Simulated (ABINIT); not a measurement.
**Phonon calculation of SmO (part 1 of 3)**

SmO (2 atoms in the cell), computed with Kohn-Sham DFT of a periodic cell, PBEsol, JTH PAW PBE v2.0, spin-polarised (ABINIT 10.8.3).

The structure derives from an entry of the Crystallography Open Database.

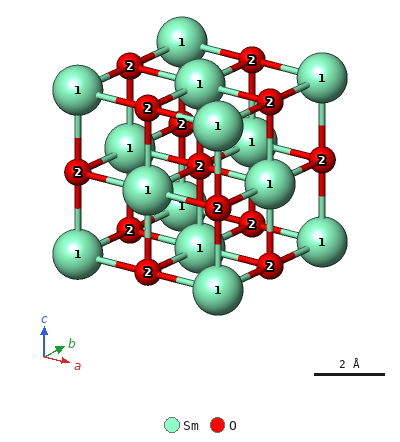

Figure 1. The structure as given in the input (ball-and-stick view of the cell 4 times as large as that of the calculation, set on its symmetry axes, seen at an oblique angle; atoms are numbered from 1 in the order of the input).

The input
```
# Datasets
ndtset 2

# Pseudopotentials
pp_dirpath "./"
pseudos "Sm.GGA_PBE-JTH.xml, O.GGA_PBE-JTH.xml"

# Structure
acell 6.7239504076 6.7239504076 6.7239504076
rprim
     0.0000000000     0.7071067812     0.7071067812
     0.7071067812     0.0000000000     0.7071067812
     0.7071067812     0.7071067812     0.0000000000
ntypat 2
znucl 62 8
natom 2
typat 1 2
xred
            0.0            0.0            0.0
            1/2            1/2            1/2

# Plane-wave basis
ecut 19.0
pawecutdg 38.0
pawxcdev 0

# k points
ngkpt 4 4 4
nshiftk 4
shiftk
     0.5000000000     0.5000000000     0.5000000000
     0.5000000000     0.0000000000     0.0000000000
     0.0000000000     0.5000000000     0.0000000000
     0.0000000000     0.0000000000     0.5000000000

# Exchange and correlation
ixc -116133

# Bands and occupations
nband 24
occopt 3
tsmear 0.00183747

# Spin
nsppol 2
spinat
     0.0000000000     0.0000000000     5.0000000000
     0.0000000000     0.0000000000     0.0000000000

# SCF cycle
nstep 80

# Output
prteig 0
prtebands 0
prtwf 0
prtden 0
prtpot 0

# Dataset 1: ground state
kptopt1 1
tolvrs1 1.0e-11
prtwf1 1
tolwfr1 1.0e-14
nbdbuf1 4
nline1 6

# Dataset 2: response at q = 0 to atomic displacements
rfphon2 1
rfatpol2 1 2
rfdir2 1 1 1
getwfk2 1
kptopt2 2
nqpt2 1
qpt2 0.0 0.0 0.0
tolvrs2 1.0e-8
```

File mrgddb.in
```
merged_DDB
SmO
2
runo_DS1_DDB
runo_DS2_DDB
```

File anaddb.abi
```
ddb_filepath "merged_DDB"
output_file "anaddb.abo"
outdata_prefix "ana"
asr 2
chneut 0
dipdip 0
dieflag 0
enunit 0
eivec 1
nph1l 1
qph1l 0.0 0.0 0.0 1.0
```

Run on 1 thread of AMD EPYC (Zen 3), 32 GiB of memory available, shared host.

Command:
```bash
abinit run.abi > log 2>&1
mrgddb < mrgddb.in > mrgddb.log 2>&1
anaddb anaddb.abi > anaddb.log 2>&1
```

Output
```
.Version 10.8.3 of ABINIT
 DATASET    1 : space group Fm -3 m (#225); Bravais cF (face-center cubic)
================================================================================
 Values of the parameters that define the memory need for DATASET  1.
     intxc =       0    ionmov =       0      iscf =      17    lmnmax =      32
     lnmax =       8     mgfft =      30  mpssoang =       4    mqgrid =    3001
     natom =       2  nloc_mem =       2    nspden =       2   nspinor =       1
    nsppol =       2      nsym =      48    n1xccc =       1    ntypat =       2
    occopt =       3   xclevel =       2
       mpw =         869          nfft =       27000          nkpt =          10
 PAW method is used; the additional fine FFT grid is defined by:
   mgfftf=        40    nfftf =     64000
================================================================================
================================================================================

 DATASET    2 : space group Fm -3 m (#225); Bravais cF (face-center cubic)
================================================================================
 Values of the parameters that define the memory need for DATASET  2 (RF).
     intxc =       0      iscf =       7    lmnmax =      32     lnmax =       8
     mgfft =      30  mpssoang =       4    mqgrid =    3001     natom =       2
  nloc_mem =       2    nspden =       2   nspinor =       1    nsppol =       2
      nsym =      48    n1xccc =       1    ntypat =       2    occopt =       3
   xclevel =       2
      nfft =       27000          nkpt =         128
================================================================================
================================================================================

--------------------------------------------------------------------------------
------------- Echo of variables that govern the present computation ------------
--------------------------------------------------------------------------------
 -outvars: echo values of preprocessed input variables --------
            acell      6.7239504076E+00  6.7239504076E+00  6.7239504076E+00 Bohr
              amu      1.50360000E+02  1.59994000E+01
             ecut      1.90000000E+01 Hartree
           getwfk1          0
           getwfk2          1
             iscf1         17
             iscf2          7
              ixc     -116133
           jdtset        1    2
                       outvar_i_n : Printing only first  50 k-points.
           kptopt1          1
           kptopt2          2
         kptrlatt        4   -4    4     -4    4    4     -4   -4    4
          kptrlen      3.80364074E+01
            natom           2
            nband1         24
            nband2         24
           nbdbuf1          4
           nbdbuf2          2
           ndtset           2
            ngfft          30      30      30
          ngfftdg          40      40      40
             nkpt1         10
             nkpt2        128
            nline1          6
            nline2          4
             nqpt1          0
             nqpt2          1
           nspden           2
           nsppol           2
            nstep          80
             nsym          48
           ntypat           2
                       prtocc : prtvol=0, do not print more k-points.
                       1.000000  1.000000  1.000000  1.000000  1.000000  1.000000
                       1.000000  1.000000  1.000000  1.000000  1.000000  0.000000
                       0.000000  0.000000  0.000000  0.000000  0.000000  0.000000
                       0.000000  0.000000  0.000000  0.000000  0.000000  0.000000
                       1.000000  1.000000  1.000000  1.000000  1.000000  1.000000
                       1.000000  1.000000  1.000000  1.000000  1.000000  0.000000
                       0.000000  0.000000  0.000000  0.000000  0.000000  0.000000
                       0.000000  0.000000  0.000000  0.000000  0.000000  0.000000
                       1.000000  1.000000  1.000000  1.000000  1.000000  1.000000
                       1.000000  1.000000  1.000000  1.000000  1.000000  0.000000
                       0.000000  0.000000  0.000000  0.000000  0.000000  0.000000
                       0.000000  0.000000  0.000000  0.000000  0.000000  0.000000
                       1.000000  1.000000  1.000000  1.000000  1.000000  1.000000
                       1.000000  1.000000  1.000000  1.000000  1.000000  0.000000
                       0.000000  0.000000  0.000000  0.000000  0.000000  0.000000
                       0.000000  0.000000  0.000000  0.000000  0.000000  0.000000
                       1.000000  1.000000  1.000000  1.000000  1.000000  1.000000
                       1.000000  1.000000  1.000000  1.000000  1.000000  0.000000
                       0.000000  0.000000  0.000000  0.000000  0.000000  0.000000
                       0.000000  0.000000  0.000000  0.000000  0.000000  0.000000
                       1.000000  1.000000  1.000000  1.000000  1.000000  1.000000
                       1.000000  1.000000  1.000000  1.000000  1.000000  0.000000
                       0.000000  0.000000  0.000000  0.000000  0.000000  0.000000
                       0.000000  0.000000  0.000000  0.000000  0.000000  0.000000
                       1.000000  1.000000  1.000000  1.000000  1.000000  1.000000
                       1.000000  1.000000  1.000000  1.000000  1.000000  0.000000
                       0.000000  0.000000  0.000000  0.000000  0.000000  0.000000
                       0.000000  0.000000  0.000000  0.000000  0.000000  0.000000
                       1.000000  1.000000  1.000000  1.000000  1.000000  1.000000
                       1.000000  1.000000  1.000000  1.000000  1.000000  0.000000
                       0.000000  0.000000  0.000000  0.000000  0.000000  0.000000
                       0.000000  0.000000  0.000000  0.000000  0.000000  0.000000
                       1.000000  1.000000  1.000000  1.000000  1.000000  1.000000
                       1.000000  1.000000  1.000000  1.000000  1.000000  0.000000
                       0.000000  0.000000  0.000000  0.000000  0.000000  0.000000
                       0.000000  0.000000  0.000000  0.000000  0.000000  0.000000
                       1.000000  1.000000  1.000000  1.000000  1.000000  1.000000
                       1.000000  1.000000  1.000000  1.000000  1.000000  0.000000
                       0.000000  0.000000  0.000000  0.000000  0.000000  0.000000
                       0.000000  0.000000  0.000000  0.000000  0.000000  0.000000
                       1.000000  1.000000  1.000000  1.000000  1.000000  1.000000
                       1.000000  1.000000  1.000000  1.000000  1.000000  0.000000
                       0.000000  0.000000  0.000000  0.000000  0.000000  0.000000
                       0.000000  0.000000  0.000000  0.000000  0.000000  0.000000
                       1.000000  1.000000  1.000000  1.000000  1.000000  1.000000
                       1.000000  1.000000  1.000000  1.000000  1.000000  0.000000
                       0.000000  0.000000  0.000000  0.000000  0.000000  0.000000
                       0.000000  0.000000  0.000000  0.000000  0.000000  0.000000
                       1.000000  1.000000  1.000000  1.000000  1.000000  1.000000
                       1.000000  1.000000  1.000000  1.000000  1.000000  0.000000
                       0.000000  0.000000  0.000000  0.000000  0.000000  0.000000
                       0.000000  0.000000  0.000000  0.000000  0.000000  0.000000
                       1.000000  1.000000  1.000000  1.000000  1.000000  1.000000
                       1.000000  1.000000  1.000000  1.000000  1.000000  0.000000
                       0.000000  0.000000  0.000000  0.000000  0.000000  0.000000
                       0.000000  0.000000  0.000000  0.000000  0.000000  0.000000
                       1.000000  1.000000  1.000000  1.000000  1.000000  1.000000
                       1.000000  1.000000  1.000000  1.000000  1.000000  0.000000
                       0.000000  0.000000  0.000000  0.000000  0.000000  0.000000
                       0.000000  0.000000  0.000000  0.000000  0.000000  0.000000
                       1.000000  1.000000  1.000000  1.000000  1.000000  1.000000
                       1.000000  1.000000  1.000000  1.000000  1.000000  0.000000
                       0.000000  0.000000  0.000000  0.000000  0.000000  0.000000
                       0.000000  0.000000  0.000000  0.000000  0.000000  0.000000
                       1.000000  1.000000  1.000000  1.000000  1.000000  1.000000
                       1.000000  1.000000  1.000000  1.000000  1.000000  0.000000
                       0.000000  0.000000  0.000000  0.000000  0.000000  0.000000
                       0.000000  0.000000  0.000000  0.000000  0.000000  0.000000
                       1.000000  1.000000  1.000000  1.000000  1.000000  1.000000
                       1.000000  1.000000  1.000000  1.000000  1.000000  0.000000
                       0.000000  0.000000  0.000000  0.000000  0.000000  0.000000
                       0.000000  0.000000  0.000000  0.000000  0.000000  0.000000
                       1.000000  1.000000  1.000000  1.000000  1.000000  1.000000
                       1.000000  1.000000  1.000000  1.000000  1.000000  0.000000
                       0.000000  0.000000  0.000000  0.000000  0.000000  0.000000
                       0.000000  0.000000  0.000000  0.000000  0.000000  0.000000
                       1.000000  1.000000  1.000000  1.000000  1.000000  1.000000
                       1.000000  1.000000  1.000000  1.000000  1.000000  0.000000
                       0.000000  0.000000  0.000000  0.000000  0.000000  0.000000
                       0.000000  0.000000  0.000000  0.000000  0.000000  0.000000
                       1.000000  1.000000  1.000000  1.000000  1.000000  1.000000
                       1.000000  1.000000  1.000000  1.000000  1.000000  0.000000
                       0.000000  0.000000  0.000000  0.000000  0.000000  0.000000
                       0.000000  0.000000  0.000000  0.000000  0.000000  0.000000
                       1.000000  1.000000  1.000000  1.000000  1.000000  1.000000
                       1.000000  1.000000  1.000000  1.000000  1.000000  0.000000
                       0.000000  0.000000  0.000000  0.000000  0.000000  0.000000
                       0.000000  0.000000  0.000000  0.000000  0.000000  0.000000
                       1.000000  1.000000  1.000000  1.000000  1.000000  1.000000
                       1.000000  1.000000  1.000000  1.000000  1.000000  0.000000
                       0.000000  0.000000  0.000000  0.000000  0.000000  0.000000
                       0.000000  0.000000  0.000000  0.000000  0.000000  0.000000
                       1.000000  1.000000  1.000000  1.000000  1.000000  1.000000
                       1.000000  1.000000  1.000000  1.000000  1.000000  0.000000
                       0.000000  0.000000  0.000000  0.000000  0.000000  0.000000
                       0.000000  0.000000  0.000000  0.000000  0.000000  0.000000
                       1.000000  1.000000  1.000000  1.000000  1.000000  1.000000
                       1.000000  1.000000  1.000000  1.000000  1.000000  0.000000
                       0.000000  0.000000  0.000000  0.000000  0.000000  0.000000
                       0.000000  0.000000  0.000000  0.000000  0.000000  0.000000
                       1.000000  1.000000  1.000000  1.000000  1.000000  1.000000
                       1.000000  1.000000  1.000000  1.000000  1.000000  0.000000
                       0.000000  0.000000  0.000000  0.000000  0.000000  0.000000
                       0.000000  0.000000  0.000000  0.000000  0.000000  0.000000
                       1.000000  1.000000  1.000000  1.000000  1.000000  1.000000
                       1.000000  1.000000  1.000000  1.000000  1.000000  0.000000
                       0.000000  0.000000  0.000000  0.000000  0.000000  0.000000
                       0.000000  0.000000  0.000000  0.000000  0.000000  0.000000
                       1.000000  1.000000  1.000000  1.000000  1.000000  1.000000
                       1.000000  1.000000  1.000000  1.000000  1.000000  0.000000
                       0.000000  0.000000  0.000000  0.000000  0.000000  0.000000
                       0.000000  0.000000  0.000000  0.000000  0.000000  0.000000
                       1.000000  1.000000  1.000000  1.000000  1.000000  1.000000
                       1.000000  1.000000  1.000000  1.000000  1.000000  0.000000
                       0.000000  0.000000  0.000000  0.000000  0.000000  0.000000
                       0.000000  0.000000  0.000000  0.000000  0.000000  0.000000
                       1.000000  1.000000  1.000000  1.000000  1.000000  1.000000
                       1.000000  1.000000  1.000000  1.000000  1.000000  0.000000
                       0.000000  0.000000  0.000000  0.000000  0.000000  0.000000
                       0.000000  0.000000  0.000000  0.000000  0.000000  0.000000
                       1.000000  1.000000  1.000000  1.000000  1.000000  1.000000
                       1.000000  1.000000  1.000000  1.000000  1.000000  0.000000
                       0.000000  0.000000  0.000000  0.000000  0.000000  0.000000
                       0.000000  0.000000  0.000000  0.000000  0.000000  0.000000
                       1.000000  1.000000  1.000000  1.000000  1.000000  1.000000
                       1.000000  1.000000  1.000000  1.000000  1.000000  0.000000
                       0.000000  0.000000  0.000000  0.000000  0.000000  0.000000
                       0.000000  0.000000  0.000000  0.000000  0.000000  0.000000
                       1.000000  1.000000  1.000000  1.000000  1.000000  1.000000
                       1.000000  1.000000  1.000000  1.000000  1.000000  0.000000
                       0.000000  0.000000  0.000000  0.000000  0.000000  0.000000
                       0.000000  0.000000  0.000000  0.000000  0.000000  0.000000
                       1.000000  1.000000  1.000000  1.000000  1.000000  1.000000
                       1.000000  1.000000  1.000000  1.000000  1.000000  0.000000
                       0.000000  0.000000  0.000000  0.000000  0.000000  0.000000
                       0.000000  0.000000  0.000000  0.000000  0.000000  0.000000
                       1.000000  1.000000  1.000000  1.000000  1.000000  1.000000
                       1.000000  1.000000  1.000000  1.000000  1.000000  0.000000
                       0.000000  0.000000  0.000000  0.000000  0.000000  0.000000
                       0.000000  0.000000  0.000000  0.000000  0.000000  0.000000
                       1.000000  1.000000  1.000000  1.000000  1.000000  1.000000
                       1.000000  1.000000  1.000000  1.000000  1.000000  0.000000
                       0.000000  0.000000  0.000000  0.000000  0.000000  0.000000
                       0.000000  0.000000  0.000000  0.000000  0.000000  0.000000
                       1.000000  1.000000  1.000000  1.000000  1.000000  1.000000
                       1.000000  1.000000  1.000000  1.000000  1.000000  0.000000
                       0.000000  0.000000  0.000000  0.000000  0.000000  0.000000
                       0.000000  0.000000  0.000000  0.000000  0.000000  0.000000
                       1.000000  1.000000  1.000000  1.000000  1.000000  1.000000
                       1.000000  1.000000  1.000000  1.000000  1.000000  0.000000
                       0.000000  0.000000  0.000000  0.000000  0.000000  0.000000
                       0.000000  0.000000  0.000000  0.000000  0.000000  0.000000
                       1.000000  1.000000  1.000000  1.000000  1.000000  1.000000
                       1.000000  1.000000  1.000000  1.000000  1.000000  0.000000
                       0.000000  0.000000  0.000000  0.000000  0.000000  0.000000
                       0.000000  0.000000  0.000000  0.000000  0.000000  0.000000
                       1.000000  1.000000  1.000000  1.000000  1.000000  1.000000
                       1.000000  1.000000  1.000000  1.000000  1.000000  0.000000
                       0.000000  0.000000  0.000000  0.000000  0.000000  0.000000
                       0.000000  0.000000  0.000000  0.000000  0.000000  0.000000
                       1.000000  1.000000  1.000000  1.000000  1.000000  1.000000
                       1.000000  1.000000  1.000000  1.000000  1.000000  0.000000
                       0.000000  0.000000  0.000000  0.000000  0.000000  0.000000
                       0.000000  0.000000  0.000000  0.000000  0.000000  0.000000
                       1.000000  1.000000  1.000000  1.000000  1.000000  1.000000
```

Run time: the PBEsol phonon run behind this took 7.2 min of wall time on one thread of AMD EPYC 7R43 (Zen 3). The machine was shared with other jobs, which can slow a run.
